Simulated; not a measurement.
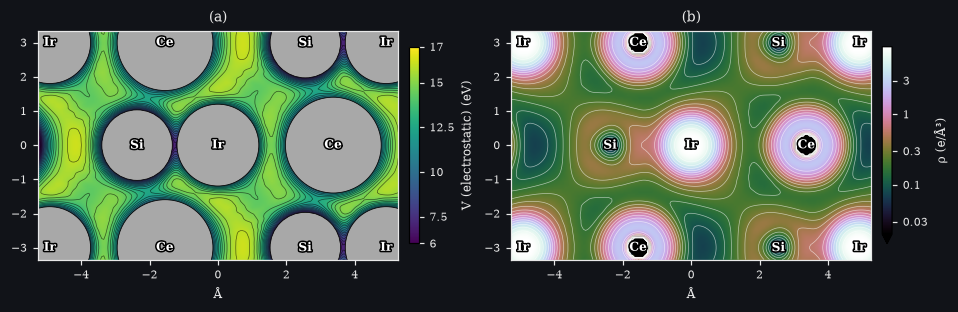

*CeSi3Ir. (a) electrostatic potential (local pseudopotential plus Hartree) felt by an electron; (b) valence charge density (pseudo) on the (110) plane of the conventional cell. Grey discs cover the atomic cores in the potential map.*

Space group I4mm; a structure from a database of computed crystals, not necessarily the ambient phase; computed pressure about −4 GPa in this cell; the SCF solution may not be the lowest one; no Hubbard U on the f states and no spin–orbit coupling; spin-polarised.

These are results of Kohn-Sham DFT of a periodic cell, PBEsol, built-in PAW, not measurements.

Core electrons are frozen (PAW), and the valence fields are smoothed inside the atomic spheres.

Question: What does the map show?

Answer: The section cuts through Ir, Ce and Si sites. Si–Ir (2.36 Å): ρ at the midpoint is about 0.66 e/Å³. Ce–Si (3.11 Å): ρ is about 0.18 e/Å³ halfway. Between the atoms the lowest density in this plane is 0.07 e/Å³. Outside the cores the potential energy rises away from the atoms and is highest about 1.8 Å from the nearest atoms; its zero is arbitrary.

Time and hardware: a run of the PBEsol band structure behind this (5 atoms in its input) took 42 s (wall time) on 2 threads of Intel Xeon 6975P-C (Granite Rapids), with a peak memory of 0.74 GiB. The host was shared with other jobs. The program was a development build.
